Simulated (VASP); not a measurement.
# Atomic motion in the optical modes of K₂TiF₆

K₂TiF₆ (space group P3̄m1, No. 164). Drawn is one of the zone-centre modes. The arrows give direction and relative size of each atom's displacement. Modes computed with PBEsol in VASP (6 × 6 × 6 k-points), at the computed lattice constants.

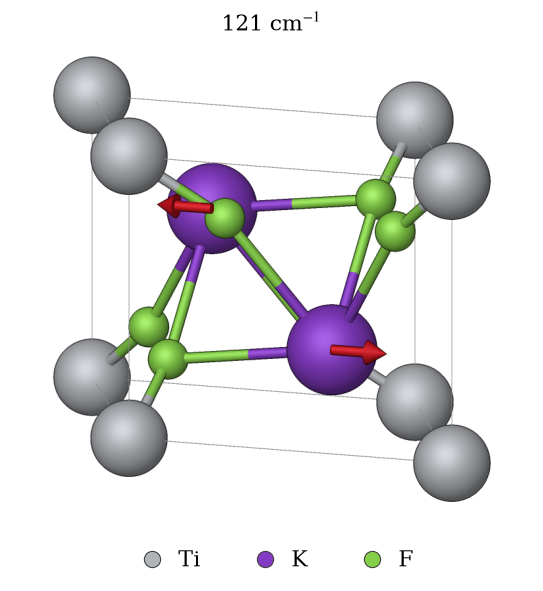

The mode at 121 cm⁻¹ is twofold, so the motion can also point elsewhere; in it K has 98 % of the kinetic energy.

The run (VASP, finite displacements, PBEsol, K2TiF6, 9 atoms, k-mesh 6×6×6, cutoff 520 eV) took 3.9 min on 16 MPI ranks of Intel Xeon 6975P-C (Granite Rapids), shared host.
